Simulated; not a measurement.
# NaH: density of states, LDA and PBEsol

NaH (space group Fm3̄m, No. 225), a = 4.880 Å. The same cell was run with LDA and PBEsol. Each set counts from its own valence-band top. Curves are smoothed (Gaussian, σ = 0.1 eV).

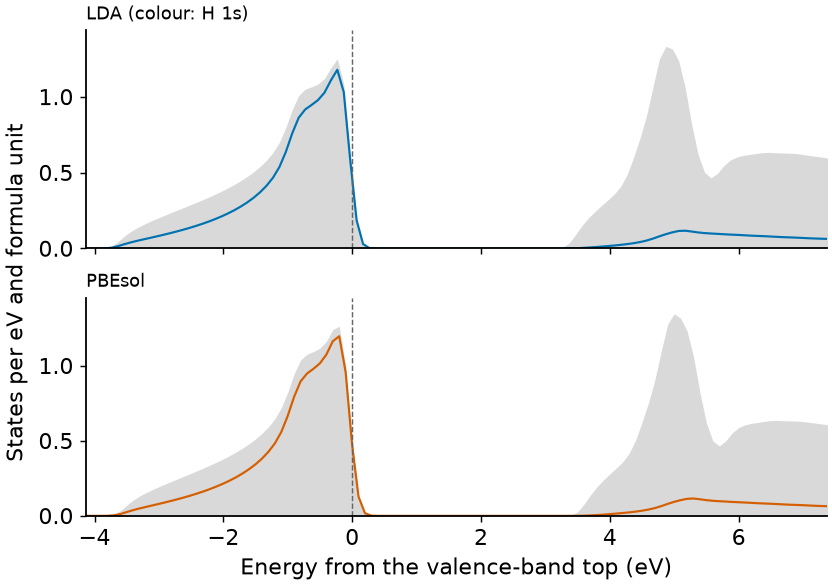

Means are taken over the group of filled bands that holds most of a shell.

```
 level  gap (eV)  mean energy of filled H 1s (eV)
   LDA      3.37                            −0.94
PBEsol      3.53                            −0.92
```

The gap is 0.16 eV wider with PBEsol. The mean energies in the table differ by less than 0.1 eV.

Unless a measurement is named, the values are calculated.

Run times and hardware (SCF, bands and DOS, NaH, 2 atoms, k-mesh 14×14×14, cutoff 420 eV, dense mesh 24×24×24), all on 4 threads of Intel Xeon Platinum 8488C (Sapphire Rapids), shared host:

| level | wall time |
| --- | --- |
| LDA | 2.7 s |
| PBEsol | 1.4 s |
